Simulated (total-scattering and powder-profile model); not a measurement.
# How small crystallites broaden the lines of MgTi₂S₄

MgTi₂S₄, monoclinic, space group P2/m (No. 10), with a = 5.961 Å, b = 3.456 Å, c = 6.133 Å and β = 91.5° (computed by DFT). The lines were simulated for X-rays of 0.4138 Å with everything equal but the crystallites: large ones, ones of 100 nm and 12 nm, and ones with a microstrain of 0.2 %. The left panel shows the shape that the simulation gives one line, without its neighbours; the right one shows the widths of all lines.

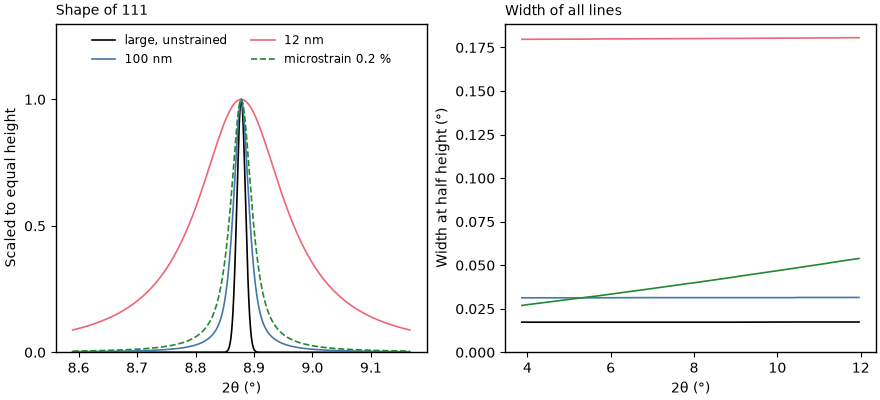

(111) at 8.9° is 0.017° wide for large, unstrained crystallites, which is the instrument's share, and 0.180° for crystallites of 12 nm. Scherrer's formula D = 0.9λ/(β cos θ), with the difference of 0.163° as β, gives 13.1 nm against the 12 nm put in; the two widths don't simply add, since the instrument's part is Gaussian and that of the size Lorentzian. Microstrain, a spread of the lattice constants, broadens lines by 4ε tan θ and so acts most at high angles, while the size broadens them by 1/cos θ, nearly evenly at low angles. That difference tells the two apart. The run says nothing on whether this crystal structure is the stable one.

Measured cost of a run of the study that this comes from (pymatgen, X-ray powder pattern, MgTi2S4): 1.2 s on 1 thread of Arm Neoverse V2, shared host.
